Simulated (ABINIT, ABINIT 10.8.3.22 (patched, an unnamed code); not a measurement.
# A GW run on CsH (Pm-3m) in ABINIT, with inputs changed

What do changed inputs do to GW on CsH (Pm-3m)?

Method: LDA and many-body steps on it, plane waves, in ABINIT 10.8.3.22 (patched build).

### Step 1. The structure

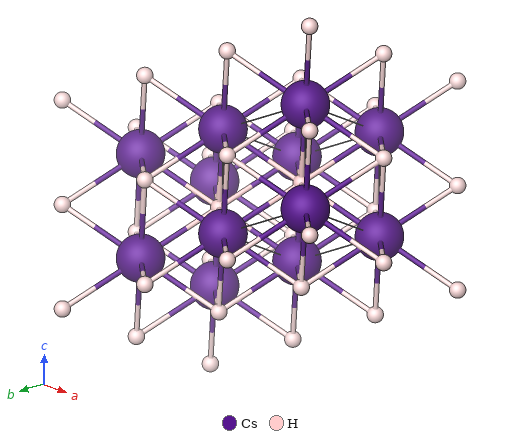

The starting structure, seen from a free direction (caesium purple, hydrogen pink). 1×2×1 cells are drawn. Some periodic images of atoms are drawn too.

As a file:

```cif
data_structure
_symmetry_space_group_name_H-M 'P 1'
_symmetry_Int_Tables_number 1
_cell_length_a 3.8184
_cell_length_b 3.8184
_cell_length_c 3.8184
_cell_angle_alpha 90.000
_cell_angle_beta 90.000
_cell_angle_gamma 90.000
_cell_volume 55.67
loop_
_atom_site_label
_atom_site_type_symbol
_atom_site_fract_x
_atom_site_fract_y
_atom_site_fract_z
_atom_site_occupancy
Cs1 Cs 0.00000 0.00000 0.00000 1
H2 H 0.50000 0.50000 0.50000 1
```

The cell and positions are those that the Materials Project relaxed with its own functionals (PBE, PBE+U or r2SCAN), kept fixed. Spin-orbit coupling is left out unless a step names it.

### Step 2. Screening, 4×4×4 mesh, 41 bands, screening to 114.3 eV

This step: ABINIT 10.8.3.22 (patched build); RPA screening on LDA, plane waves, norm-conserving pseudopotentials.

The RPA dielectric matrix is built and inverted for each q.

run.abi

```
acell 3*1.0 Angstrom
rprim 
  3.818408540000 0.000000000000 0.000000000000
  0.000000000000 3.818408540000 0.000000000000
  0.000000000000 0.000000000000 3.818408540000
ntypat 2
znucl 55 1
natom 2
typat 1 2
xred 
  0.000000000000 0.000000000000 0.000000000000
  0.500000000000 0.500000000000 0.500000000000
pp_dirpath "pseudos"
pseudos "Cs.upf, H.upf"
ecut 31
ngkpt 4 4 4
nshiftk 1
shiftk 0 0 0
kptopt 1
chksymbreak 0
istwfk *1
occopt 1
irdwfk 1
optdriver 3
nband 41
ecuteps 4.2
inclvkb 2
awtr 1
symchi 1
indata_prefix "in"
outdata_prefix "out"
tmpdata_prefix "tmp"
```

Started as:

```console
abinit run.abi > log
```

What it wrote:

```text
.Version 10.8.3.22 of ABINIT. v10.8.2 released Aug 2026.

 Symmetries : space group Pm -3 m (#221); Bravais cP (primitive cubic)
[... echo of the input left out ...]
== DATASET  1 ==================================================================
-   mpi_nproc: 1, omp_nthreads: -1 (-1 if OMP is not activated)

--- !DatasetInfo
iteration_state: {dtset: 1, }
dimensions: {natom: 2, nkpt: 10, mband: 41, nsppol: 1, nspinor: 1, nspden: 1, mpw: 3136, }
cutoff_energies: {ecut:  31.0, pawecutdg:  -1.0, }
electrons: {nelect:   1.00000000E+01, charge:   0.00000000E+00, occopt:   1.00000000E+00, tsmear:   1.00000000E-02, }

 SCREENING: Calculation of the susceptibility and dielectric matrices

 Based on a program developped by R.W. Godby, V. Olevano, G. Onida, and L. Reining.
 Incorporated in ABINIT by V. Olevano, G.-M. Rignanese, and M. Torrent.
.Using double precision arithmetic ; gwpc =  8

[... cell and pseudopotentials left out ...]
--------------------------------------------------------------------------------

 ==== K-mesh for the wavefunctions ====
 Number of points in the irreducible wedge :    10
[... list of points left out ...]
 Together with 48 symmetry operations and time-reversal symmetry
 yields    64 points in the full Brillouin Zone.

 ==== Q-mesh for the screening function ====
 Number of points in the irreducible wedge :    10
[... list of points left out ...]
 Together with 48 symmetry operations and time-reversal symmetry
 yields    64 points in the full Brillouin Zone.

 setmesh: FFT mesh size selected  =    25x   25x   25
          total number of points  =        15625

 vcoul_init : cutoff-mode = AUXILIARY_FUNCTION
 q-points for optical limit:   1
     1)      0.000010    0.000020    0.000030

- screening: taking advantage of time-reversal symmetry
- Maximum band index for partially occupied states nbvw = 5
- Remaining bands to be divided among processors   nbcw = 36
- Number of bands treated by each node ~36

 Number of electrons calculated from density =   10.0000; Expected =   10.0000
 average of density, n =  0.026617
 r_s =    2.0777
 omega_plasma =   15.7374 [eV]

 calculating chi0 at frequencies [eV] :
  1    0.000000E+00    0.000000E+00
  2    0.000000E+00    1.573743E+01

--------------------------------------------------------------------------------
  q-point number  1        q = ( 0.000000, 0.000000, 0.000000) [r.l.u.]
--------------------------------------------------------------------------------
[... chi0 elements left out ...]
 For q-point:  0.000010 0.000020 0.000030
  dielectric constant =   3.8327
  dielectric constant without local fields =   4.3566

  Average fulfillment of the sum rule on Im[epsilon] for q-point    1 :     68.06  [%]
[... wings left out ...]
  q-point number  2        q = ( 0.250000, 0.000000, 0.000000) [r.l.u.]
--------------------------------------------------------------------------------
[... chi0 elements left out ...]
  Average fulfillment of the sum rule on Im[epsilon] for q-point    2 :     94.16  [%]

 [... 8 further q-points ...]
```

Wall time 15 s (1 MPI rank of Arm Neoverse V1, shared host); peak memory 0.19 GiB.

Numbers from this step:

- ε∞ with local fields, on this mesh, along the program's q direction: 3.833
- the same without local fields: 4.357
- plasma frequency: 15.74 eV
- plane waves in the screening matrix: 171

Local fields lower ε∞ by 12 %. On a Γ-centred mesh this coarse the value itself is usually too large, while a short band sum pulls it down.

### Step 3. Base

The self-energy is evaluated for the states that the input lists, and the levels follow from it, in one-shot runs by the linearised quasiparticle equation.

This step: G0W0 on LDA, plane waves, norm-conserving pseudopotentials.

Changes to run.abi since step 2:

```diff
@@ -23,8 +23,19 @@
 irdwfk 1
-optdriver 3
+optdriver 4
 nband 41
+gwcalctyp 0
+ecutsigx 31
+symsigma 1
+nkptgw 3
+kptgw 
+  0.5000000000 0.5000000000 0.5000000000
+  0.5000000000 0.0000000000 0.0000000000
+  0.0000000000 0.0000000000 0.0000000000
+bdgw 
+  2 8
+  3 7
+  2 7
 ecuteps 4.2
-inclvkb 2
-awtr 1
-symchi 1
+irdscr 1
+ppmodel 1
 indata_prefix "in"
```

Started as:

```console
abinit run.abi > log
```

What it wrote:

```text
.Version 10.8.3.22 of ABINIT. v10.8.2 released Aug 2026.

 Symmetries : space group Pm -3 m (#221); Bravais cP (primitive cubic)
[... echo of the input left out ...]
== DATASET  1 ==================================================================
-   mpi_nproc: 1, omp_nthreads: -1 (-1 if OMP is not activated)

--- !DatasetInfo
iteration_state: {dtset: 1, }
dimensions: {natom: 2, nkpt: 10, mband: 41, nsppol: 1, nspinor: 1, nspden: 1, mpw: 3136, }
cutoff_energies: {ecut:  31.0, pawecutdg:  -1.0, }
electrons: {nelect:   1.00000000E+01, charge:   0.00000000E+00, occopt:   1.00000000E+00, tsmear:   1.00000000E-02, }

 SIGMA: Calculation of the GW corrections

 Based on a program developped by R.W. Godby, V. Olevano, G. Onida, and L. Reining.
 Incorporated in ABINIT by V. Olevano, G.-M. Rignanese, and M. Torrent.
.Using double precision arithmetic ; gwpc =  8

[... cell and pseudopotentials left out ...]
--------------------------------------------------------------------------------

 ==== K-mesh for the wavefunctions ====
 Number of points in the irreducible wedge :    10
[... list of points left out ...]
 Together with 48 symmetry operations and time-reversal symmetry
 yields    64 points in the full Brillouin Zone.

 ==== Q-mesh for screening function ====
 Number of points in the irreducible wedge :    10
[... list of points left out ...]
 Together with 48 symmetry operations and time-reversal symmetry
 yields    64 points in the full Brillouin Zone.

 vcoul_init : cutoff-mode = AUXILIARY_FUNCTION
 q-points for optical limit:   1
     1)      0.000010    0.000020    0.000030
 setmesh: FFT mesh size selected  =    40x   40x   40
          total number of points  =        64000

 Number of electrons calculated from density =   10.0000; Expected =   10.0000
 average of density, n =  0.026617
 r_s =    2.0777
 omega_plasma =   15.7374 [eV]

 === KS Band Gaps ===
  >>>> For spin  1
   Minimum direct gap =   2.4881 [eV], located at k-point      :   0.5000  0.5000  0.5000
   Fundamental gap    =   2.2974 [eV], Top of valence bands at :   0.5000  0.5000  0.5000
                                       Bottom of conduction at :   0.5000  0.0000  0.0000
 SIGMA fundamental parameters:
 PLASMON POLE MODEL  1
 number of plane-waves for SigmaX                 3071
 number of plane-waves for SigmaC and W            171
 number of plane-waves for wavefunctions          3071
 number of bands                                    41
 number of independent spin polarizations            1
 number of spinorial components                      1
 number of k-points in IBZ                          10
 number of q-points in IBZ                          10
 number of symmetry operations                      48
 number of k-points in BZ                           64
 number of q-points in BZ                           64
 number of frequencies for dSigma/dE                 9
 frequency step for dSigma/dE [eV]                0.25
 number of omega for Sigma on real axis              0
 max omega for Sigma on real axis  [eV]           0.00
 zcut for avoiding poles [eV]                     0.10

 EPSILON^-1 parameters (SCR file):
 dimension of the eps^-1 matrix on file            171
 dimension of the eps^-1 matrix used               171
 number of plane-waves for wavefunctions          3071
 number of bands                                    41
 number of q-points in IBZ                          10
 number of frequencies                               2
 number of real frequencies                          1
 number of imag frequencies                          1

 matrix elements of self-energy operator (all in [eV])

 Perturbative Calculation

--- !SelfEnergy_ee
iteration_state: {dtset: 1, }
kpoint     : [   0.500,    0.500,    0.500, ]
spin       : 1
KS_gap     :    2.488
QP_gap     :    4.402
Delta_QP_KS:    1.913
data: !SigmaeeData |
     Band     E0 <VxcDFT>   SigX SigC(E0)      Z dSigC/dE  Sig(E)    E-E0       E
        2  -6.265 -12.525 -17.202   2.925   0.773  -0.293 -13.880  -1.355  -7.620
        3  -6.265 -12.525 -17.202   2.925   0.773  -0.293 -13.880  -1.355  -7.620
        4  -6.265 -12.525 -17.202   2.925   0.773  -0.293 -13.880  -1.355  -7.620
        5   2.652  -9.762 -12.821   1.793   0.772  -0.295 -10.740  -0.977   1.675
        6   5.141  -7.818  -3.689  -2.994   0.825  -0.213  -6.882   0.936   6.077
        7   5.141  -7.818  -3.689  -2.994   0.825  -0.213  -6.882   0.936   6.077
[...]
--- !SelfEnergy_ee
iteration_state: {dtset: 1, }
kpoint     : [   0.500,    0.000,    0.000, ]
spin       : 1
KS_gap     :    2.559
QP_gap     :    4.563
Delta_QP_KS:    2.004
data: !SigmaeeData |
     Band     E0 <VxcDFT>   SigX SigC(E0)      Z dSigC/dE  Sig(E)    E-E0       E
[...]
--- !SelfEnergy_ee
iteration_state: {dtset: 1, }
kpoint     : [   0.000,    0.000,    0.000, ]
spin       : 1
KS_gap     :    5.220
QP_gap     :    7.454
Delta_QP_KS:    2.234
data: !SigmaeeData |
     Band     E0 <VxcDFT>   SigX SigC(E0)      Z dSigC/dE  Sig(E)    E-E0       E
[...]
5   0.539  -8.712 -12.293   2.192   0.765  -0.306  -9.775  -1.063  -0.524
        6   5.759  -8.498  -3.789  -3.280   0.820  -0.220  -7.327   1.171   6.930
        7   5.759  -8.498  -3.789  -3.280   0.820  -0.220  -7.327   1.171   6.930

== END DATASET(S) ==============================================================
================================================================================

 -outvars: echo values of variables after computation  --------
           etotal      0.0000000000E+00
            nband          41
             nkpt          10
          spgroup         221
 [... the other variables as echoed above ...]

 Calculation completed.
```

It took 16 s on 1 MPI rank; peak memory 0.21 GiB.

This step gave:

* G0W0 gap on the points computed: 4.261 eV
* starting gap on the mesh: 2.297 eV
* k of the valence top: 0.5, 0.5, 0.5
* k of the conduction bottom: 0.5, 0, 0
* Z at the valence top: 0.772
* Z at the conduction bottom: 0.827
* least direct G0W0 gap on the computed points: 4.402 eV

The gap on the mesh goes from 2.30 eV to 4.26 eV, a correction of +1.96 eV.

### Step 4. A keyword of another program

Changes to run.abi since step 3:

```diff
@@ -40,2 +40,3 @@
 ppmodel 1
+ENCUTGW 100
 indata_prefix "in"
```

Started as:

```console
abinit run.abi > log
```

What it wrote:

```text
.Version 10.8.3.22 of ABINIT. v10.8.2 released Aug 2026.

 Symmetries : space group Pm -3 m (#221); Bravais cP (primitive cubic)
================================================================================
 Values of the parameters that define the memory need of the present run
     intxc =       0    ionmov =       0      iscf =       7    lmnmax =       8
     lnmax =       8     mgfft =      40  mpssoang =       4    mqgrid =    3001
     natom =       2  nloc_mem =       1    nspden =       1   nspinor =       1
    nsppol =       1      nsym =      48    n1xccc =    2501    ntypat =       2
    occopt =       1   xclevel =       1
-    mband =          41        mffmem =           1         mkmem =          10
       mpw =        3136          nfft =       64000          nkpt =          10
================================================================================
  Rough estimation (10% accuracy) of disk space for files :
================================================================================

--------------------------------------------------------------------------------
------------- Echo of variables that govern the present computation ------------
--------------------------------------------------------------------------------
 -outvars: echo values of preprocessed input variables --------
            acell      1.8897261259E+00  1.8897261259E+00  1.8897261259E+00 Bohr

             bdgw           2       8       3       7       2       7
      chksymbreak           0
             ecut      3.10000000E+01 Hartree
          ecuteps      4.20000000E+00 Hartree
         ecutsigx      3.10000000E+01 Hartree
          ecutwfn      3.10000000E+01 Hartree
-          fftalg         112
           irdscr           1
           irdwfk           1

[...]
kptrlatt        4    0    0      0    4    0      0    0    4
          kptrlen      2.88629855E+01
P           mkmem          10
            natom           2
            nband          41
            ngfft          40      40      40
             nkpt          10
           nkptgw           3
           npweps         171
          npwsigx        3071
           npwwfn        3071
             nsym          48
           ntypat           2
              occ      2.000000  2.000000  2.000000  2.000000  2.000000  0.000000
                       0.000000  0.000000  0.000000  0.000000  0.000000  0.000000
                       0.000000  0.000000  0.000000  0.000000  0.000000  0.000000
                       0.000000  0.000000  0.000000  0.000000  0.000000  0.000000
                       0.000000  0.000000  0.000000  0.000000  0.000000  0.000000
                       0.000000  0.000000  0.000000  0.000000  0.000000  0.000000
                       0.000000  0.000000  0.000000  0.000000  0.000000
        optdriver           4
            rprim      3.8184085400E+00  0.0000000000E+00  0.0000000000E+00
[...]
0.0000000000E+00  0.0000000000E+00  3.8184085400E+00
          spgroup         221

             xred      0.0000000000E+00  0.0000000000E+00  0.0000000000E+00
                       5.0000000000E-01  5.0000000000E-01  5.0000000000E-01
            znucl       55.00000    1.00000

================================================================================

 chkinp: Checking input parameters for consistency.

--- !ERROR
message: |
    Found token: `ENCUTGW` in the input file.
    This name is not one of the registered input variable names (see
    Action: check your input file. Perhaps you mistyped the input variable,
    or specified "img", although this was not permitted for this input variable.

--- from the log ---
Found token: `ENCUTGW` in the input file.
    This name is not one of the registered input variable names (see
    Action: check your input file. Perhaps you mistyped the input variable,
    or specified "img", although this was not permitted for this input variable.
```

The job ended after 0.22 s (1 MPI rank; peak memory 0.05 GiB).

The run stopped with an error after 0.22 s.

The program's words: Found token: `ENCUTGW` in the input file. This name is not one of the registered input variable names (see Action: check your input file. Perhaps you mistyped the input variable, or specified "img", although this was not permitted for this input variable.

The fault put into this input: a keyword of another program.

### Step 5. Side by side

Times are wall times on 1 MPI rank of Arm Neoverse V1, shared host, good to a factor of about two. A run's time includes the screening step that it read.

```csv
run,mesh,bands,screening cutoff (eV),DFT gap (eV),gap on the mesh (eV),direct (eV),ε∞ used,time
base,4×4×4,41,114.3,2.297,4.261,4.402,3.83,32 s
```

### Step 6. Outcome

```
base         : 4.261 eV
known limits : not at the basis limit; no spin-orbit coupling; coarse k mesh
```

In words: Bands and cutoff are finite, so the gap is not at the basis limit. The miss can reach some tenths of an eV and take either sign; the mesh is an error of its own. In the G0W0 run levels were corrected at 3 k points alone, so a gap called «on the mesh» is the least over those, and an edge elsewhere would be missed. The 4×4×4 mesh is coarse for this cell, which bears on the long-range parts of exchange and screening. The many-body steps are scalar-relativistic: spin-orbit coupling is not in them.

[Paths, hosts, dates, memory and timing lines, banners, echoed tables and standing remarks are left out of the program output.]

[Logs are printed without paths, hosts, clocks, repeated set-up lines and the standing remarks that a program may print on its own settings, such as how far it seeks lower states.]

[Runs of the session that timed out or met a known fault of the program may be left out.]

[Hosts, paths, dates, database ids (printed as entryN), source tags and the programs' standing remarks are cut or masked in the printed files.]

[G0W0 gaps are taken among the corrected bands and points alone; a level outside them can change the order at an edge.]

[Where the unnamed code stands beside ABINIT at settings called matched, ABINIT's density can come from a denser mesh and the files from another edition; pairs whose starting gaps differed by over 0.03 eV were left out, so agreement reads better than it is.]
